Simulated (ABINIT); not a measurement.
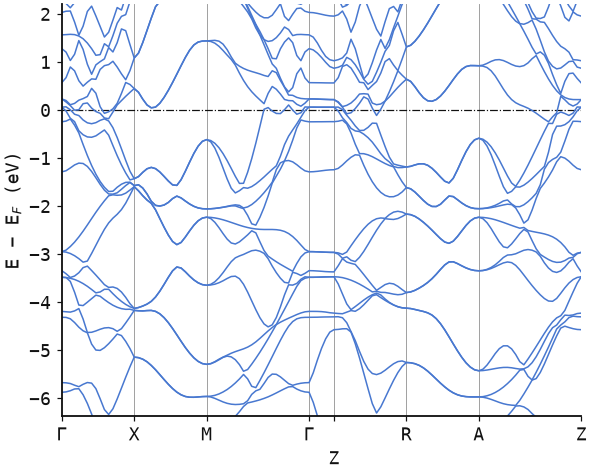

Band structure. Energies are counted from the Fermi level. The path runs straight from each named point to the next.

> What lattice type does the k path imply?

A primitive tetragonal lattice: the path Γ–X–M–Γ–Z–R–A–Z runs through the special points of its Brillouin zone.

Structure: Ta₂Se, space group P4/nmm (No. 129), 6 atoms in the cell; a = 3.375 Å, c = 9.832 Å (tetragonal axes).

Method: TB-mBJ, JTH PAW LDA v2.0, no spin polarisation, no spin-orbit coupling, 5×5×2 k mesh, 626 eV cutoff, Fermi-Dirac smearing of 0.05 eV (ABINIT 10.8.3 (patched build)).

> Is there a gap at the Fermi level?

A metal: bands cross the Fermi level along this path.

> Which levels at M lie nearest to the Fermi level?

At M the nearest levels lie 0.62 eV below and 1.44 eV above the Fermi level.

The k mesh is coarse (spacing up to 0.37 Å⁻¹), so the values aren't converged. The constant c of TB-mBJ comes from the pseudo density here, which moves gaps by up to 0.3 eV between sets of potentials. The PAW data sets were made with another functional. Spin-orbit coupling is left out, which matters for Ta and Se. Bands are joined in order of energy, so crossings between the computed points show as kinks or gaps.

Timing: the TB-mBJ band structure behind this (6 atoms in its input) needed 12 min (wall time) on 4 MPI ranks of Arm Neoverse V2. Launch command: `mpirun --bind-to none -np 4 abinit run.abi > log 2>&1`. The host was shared with other jobs, which can slow a run.
